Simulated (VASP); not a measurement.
# Counting the atoms in a cell of Pd

Palladium (Pd) (space group Fm3̄m, No. 225), a = 3.839 Å. Cell and atoms were relaxed with LDA in VASP.

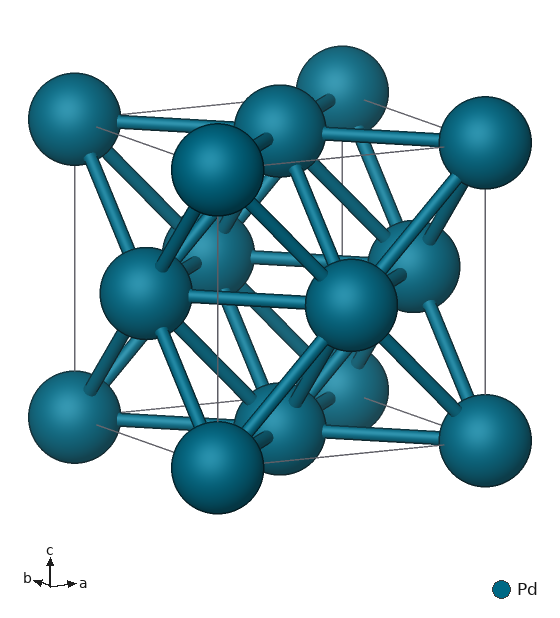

The picture shows more atoms than one cell owns: a corner is shared by eight cells, an edge by four and a face by two. That gives:

| element | place | drawn | share of each | atoms |
| --- | --- | --- | --- | --- |
| Pd | at a corner | 8 | 1/8 | 1 |
| Pd | on a face | 6 | 1/2 | 3 |

So the cell holds 4 Pd.

Its volume is 56.58 Å³ and the atoms in it weigh 425.68 u, so the density is 425.68 × 1.6605 / 56.58 = 12.49 g/cm³.

Run time: 20 s on 2 MPI ranks of AMD EPYC 7R43 (Zen 3), shared host (VASP, cell relaxation, LDA, Pd, 1 atom, k-mesh 12×12×12, cutoff 450 eV).
